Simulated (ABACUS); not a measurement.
## Run report: Cr, band-structure run (part 1 of 2)

- system: Cr (Im-3m, 1 atom in the cell)
- method: Kohn-Sham DFT of a periodic cell, revPBE, unnamed-code NC PBE, spin-polarised (ABACUS 3.10.1)

The structure derives from a Materials Project entry.

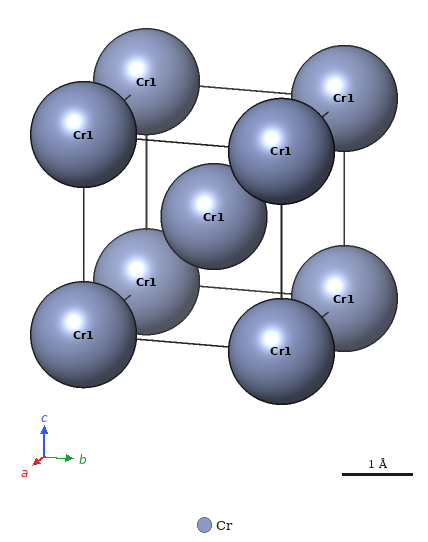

*The input geometry (spheres-only view of the cell 2 times as large as that of the calculation, set on its symmetry axes, seen slightly off an axis; atoms are numbered from 1 in the order of the input).*

**Input**
```
INPUT_PARAMETERS
suffix              Cr
calculation         scf
basis_type          pw
pseudo_dir          ./
latname             bcc
symmetry            1
dft_functional      revpbe
ecutwfc             95
pseudo_rcut         10
nspin               2
nbands              19
ks_solver           dav
smearing_method     fd
smearing_sigma      0.00367493
scf_thr             1e-08
scf_nmax            100
mixing_type         broyden
mixing_beta         0.4
cal_force           1
cal_stress          1
out_chg             1
kpar                4
```

**File STRU**
```
ATOMIC_SPECIES
Cr 51.9961 Cr.upf

LATTICE_CONSTANT
5.6104066729

ATOMIC_POSITIONS
Direct

Cr
0.0
1
0.0000000000 0.0000000000 0.0000000000 1 1 1 mag 3
```

**File KPT**
```
K_POINTS
0
Gamma
10 10 10 0 0 0
```

Hardware: 4 threads of Intel Xeon (Sapphire Rapids), 16 GiB of memory available, shared host.

Run as:
```bash
OMP_NUM_THREADS=1 mpirun -np 4 abacus > log
```

**What the program printed**
```
ABACUS v3.10.1

               Atomic-orbital Based Ab-initio Computation at UStc

 ------------------------------------------------------------------------------------

 READING GENERAL INFORMATION
                           global_out_dir = OUT.Cr/
                           global_in_card = INPUT
                               pseudo_dir = ./
                              orbital_dir =
                                    DSIZE = 4
                                    GSIZE = 1

 READING UNITCELL INFORMATION
                                    ntype = 1
                  lattice constant (Bohr) = 5.61041
              lattice constant (Angstrom) = 2.9689

 READING ATOM TYPE 1
                               atom label = Cr
                      L=0, number of zeta = 1
                      L=1, number of zeta = 1
                      L=2, number of zeta = 1
             number of atom for this type = 1
               magnetization of element 1 = 3

                        TOTAL ATOM NUMBER = 1
DIRECT COORDINATES
    atom                   x                   y                   z     mag                  vx                  vy                  vz
taud_Cr1            0.0000000000        0.0000000000        0.0000000000  3.0000        0.0000000000        0.0000000000        0.0000000000

                          Volume (Bohr^3) = 88.2984
                             Volume (A^3) = 13.0845

 Lattice vectors: (Cartesian coordinate: in unit of a_0)
                 +0.5                +0.5                +0.5
                 -0.5                +0.5                +0.5
                 -0.5                -0.5                +0.5
 Reciprocal vectors: (Cartesian coordinate: in unit of 2 pi/a_0)
                   +1                  -0                  +1
                   -1                  +1                  -0
                   +0                  -1                  +1
 The esolver type has been set to : ksdft_pw

                PAO radial cut off (Bohr) = 10

 Read in pseudopotential file is Cr.upf
                     pseudopotential type = NC
          exchange-correlation functional = PBE
                 nonlocal core correction = 1
                        valence electrons = 14
                                     lmax = 2
                           number of zeta = 4
                     number of projectors = 6
                           L of projector = 0
                           L of projector = 0
                           L of projector = 1
                           L of projector = 1
                           L of projector = 2
                           L of projector = 2
 XC functional updated to : revpbe
          exchange-correlation functional = REVPBE
     initial pseudo atomic orbital number = 10
 The readin total magnetization is 3

 SETUP THE ELECTRONS NUMBER
            electron number of element Cr = 14
      total electron number of element Cr = 14
            AUTOSET number of electrons:  = 14
                           occupied bands = 7
                                   NBANDS = 19
                                   NLOCAL = 9

%%%%%%%%%%%%%%%%%%%%%%%%%%%%%%%%%%%%%%%%%%%%%%%%%%%%%%%%%%%%%%%%%%%%%%%%%%%%%%%%%%%%%%%%%%%%%%%%%%%%%%%%%%
 Warning: the number of valence electrons in pseudopotential > 6 for Cr: [Ar] 3d5 4s1
 Pseudopotentials with additional electrons can yield (more) accurate outcomes, but may be less efficient.
 If you're confident that your chosen pseudopotential is appropriate, you can safely ignore this warning.
%%%%%%%%%%%%%%%%%%%%%%%%%%%%%%%%%%%%%%%%%%%%%%%%%%%%%%%%%%%%%%%%%%%%%%%%%%%%%%%%%%%%%%%%%%%%%%%%%%%%%%%%%%

 SETUP THE PLANE WAVE BASIS
 energy cutoff for charge/potential (unit:Ry) = 380
            fft grid for charge/potential = [ 32, 32, 32 ]
                        fft grid division = [ 1, 1, 1 ]
        big fft grid for charge/potential = [ 32, 32, 32 ]
                                     nbxx = 32768
                                     nrxx = 32768

 SETUP PLANE WAVES FOR CHARGE/POTENTIAL
                    number of plane waves = 11033
                         number of sticks = 673

 PARALLEL PW FOR CHARGE/POTENTIAL
     PROC   COLUMNS(POT)             PW
        1            673          11033
 --------------- sum -------------------
        1            673          11033
                            number of |g| = 141
                                  max |g| = 302
                                  min |g| = 0

----------- Double Check Mixing Parameters Begin ------------
mixing_type: broyden
mixing_beta: 0.4
mixing_gg0: 1
mixing_gg0_min: 0.1
mixing_beta_mag: 1.6
mixing_gg0_mag: 0
mixing_ndim: 8
----------- Double Check Mixing Parameters End ------------

 LATTICE VECTORS: (CARTESIAN COORDINATE: IN UNIT OF A0)
                 +0.5                +0.5                +0.5
                 -0.5                +0.5                +0.5
                 -0.5                -0.5                +0.5
                       right hand lattice = 1
                                   NORM_A = 0.866025
                                   NORM_B = 0.866025
                                   NORM_C = 0.866025
                           ALPHA (DEGREE) = 70.5288
                           BETA  (DEGREE) = 109.471
                           GAMMA (DEGREE) = 70.5288

 The lattice vectors have been changed (STRU_SIMPLE.cif)

(for optimal symmetric configuration:)
                             BRAVAIS TYPE = 2
                     BRAVAIS LATTICE NAME = 02. Cubic I (body-centered)
                                    ibrav = 2
                                    IBRAV = 2
                                  BRAVAIS = BODY CENTERED CUBIC
                       LATTICE CONSTANT A = 1
Original cell was already a primitive cell.
                        ROTATION MATRICES = 48
              PURE POINT GROUP OPERATIONS = 48
                   SPACE GROUP OPERATIONS = 48
                              POINT GROUP = O_h
               POINT GROUP IN SPACE GROUP = O_h

 SETUP K-POINTS
                                    nspin = 2
                   Input type of k points = Monkhorst-Pack(Gamma)
                                   nkstot = 1000
                       right hand lattice = 1
(for reciprocal lattice: )
                             BRAVAIS TYPE = 3
                     BRAVAIS LATTICE NAME = 03. Cubic F (face-centered)
                                    ibrav = 3
                       right hand lattice = 1
(for k-lattice: )
                             BRAVAIS TYPE = 3
                     BRAVAIS LATTICE NAME = 03. Cubic F (face-centered)
                                    ibrav = 3
                       right hand lattice = 1
                        ROTATION MATRICES = 48
                               nkstot_ibz = 47
K-POINTS REDUCTION ACCORDING TO SYMMETRY
     IBZ    DIRECT_X    DIRECT_Y    DIRECT_Z  WEIGHT  ibz2bz
       1  0.00000000  0.00000000  0.00000000  0.0010       0
       2  0.10000000  0.10000000  0.00000000  0.0120       1
       3  0.20000000  0.20000000  0.00000000  0.0120       2
       4  0.30000000  0.30000000  0.00000000  0.0120       3
       5  0.40000000  0.40000000  0.00000000  0.0120       4
       6  0.50000000  0.50000000  0.00000000  0.0060       5
       7  0.10000000  0.20000000  0.10000000  0.0240      12
       8  0.20000000  0.30000000  0.10000000  0.0480      13
       9  0.30000000  0.40000000  0.10000000  0.0480      14
      10  0.40000000  0.50000000  0.10000000  0.0480      15
      11  0.20000000  0.40000000  0.20000000  0.0240      24
      12  0.30000000  0.50000000  0.20000000  0.0480      25
      13  0.40000000 -0.20000000  0.40000000  0.0240      26
      14  0.40000000 -0.30000000  0.30000000  0.0240      36
      15  0.10000000  0.10000000  0.10000000  0.0060     111
      16  0.20000000  0.20000000  0.10000000  0.0240     112
      17  0.30000000  0.30000000  0.10000000  0.0240     113
      18  0.40000000  0.40000000  0.10000000  0.0240     114
      19  0.50000000  0.50000000  0.10000000  0.0120     115
      20  0.20000000  0.30000000  0.20000000  0.0240     123
      21  0.30000000  0.40000000  0.20000000  0.0480     124
      22  0.40000000  0.50000000  0.20000000  0.0480     125
      23  0.10000000  0.30000000  0.10000000  0.0080     131
      24  0.30000000  0.50000000  0.30000000  0.0240     135
      25  0.40000000 -0.30000000  0.40000000  0.0240     136
      26  0.20000000  0.40000000  0.10000000  0.0240     141
      27  0.30000000  0.50000000  0.10000000  0.0240     151
      28  0.20000000  0.50000000  0.20000000  0.0240     152
      29  0.40000000 -0.10000000  0.40000000  0.0120     161
      30  0.40000000 -0.20000000  0.30000000  0.0480     162
[... 17 further k points ...]

                               nkstot now = 47
[... K-POINTS DIRECT COORDINATES: 47 rows ...]

           k-point number in this process = 12
       minimum distributed K point number = 11
[... stars of the k points ...]
                             nks(nspin=2) = 24
                          nkstot(nspin=2) = 94

[... K-POINTS CARTESIAN COORDINATES: 24 rows ...]

[... K-POINTS DIRECT COORDINATES: 24 rows ...]

 SETUP PLANE WAVES FOR WAVE FUNCTIONS
     energy cutoff for wavefunc (unit:Ry) = 95
              fft grid for wave functions = [ 32, 32, 32 ]
                    number of plane waves = 1745
                         number of sticks = 201

 PARALLEL PW FOR WAVE FUNCTIONS
     PROC   COLUMNS(POT)             PW
        1            201           1745
 --------------- sum -------------------
        1            201           1745

 SETUP NONLOCAL PSEUDOPOTENTIALS IN PLANE WAVE BASIS
 Cr non-local projectors:
 projector 1 L=0
 projector 2 L=0
 projector 3 L=1
 projector 4 L=1
 projector 5 L=2
 projector 6 L=2
      TOTAL NUMBER OF NONLOCAL PROJECTORS = 18

 Init Non-Local PseudoPotential table :
 Init Non-Local-Pseudopotential done.

                                     npwx = 1409

 Make real space PAO into reciprocal space.
       max mesh points in Pseudopotential = 1001
     dq(describe PAO in reciprocal space) = 0.01
                                    max q = 1174

 number of pseudo atomic orbitals for Cr is 4
WARNING: norm of atomic wavefunction # 3 of atomic type Cr is 0.999954, renormalized
WARNING: norm of atomic wavefunction # 4 of atomic type Cr is 0.999513, renormalized

 -------------------------------------------
 SELF-CONSISTENT
 -------------------------------------------
                                 init_chg = atomic

 PW ALGORITHM --------------- ION=   1  ELEC=   1--------------------------------
          total magnetism (Bohr mag/cell) = 0.91077
       absolute magnetism (Bohr mag/cell) = 0.925137
                        nelec for spin up = 7.45539
                      nelec for spin down = 6.54461

 Density error is 0.496750803213
                          Error Threshold = 0.01
----------------------------------------------------------
     Energy           Rydberg                 eV
----------------------------------------------------------
 E_KohnSham     -190.0719542853      -2586.0616082757
 E_Harris       -196.3458515958      -2671.4223603653
 E_Fermi        1.3928892709         18.9512307668
----------------------------------------------------------

 PW ALGORITHM --------------- ION=   1  ELEC=   2--------------------------------
          total magnetism (Bohr mag/cell) = -0.0422145740254
       absolute magnetism (Bohr mag/cell) = 0.105116687002
                        nelec for spin up = 6.97889271299
                      nelec for spin down = 7.02110728701

 Density error is 0.0147933605857
                          Error Threshold = 0.00354822002295
----------------------------------------------------------
     Energy           Rydberg                 eV
```

Hardware: 4 MPI ranks of Intel Xeon Platinum 8488C (Sapphire Rapids).
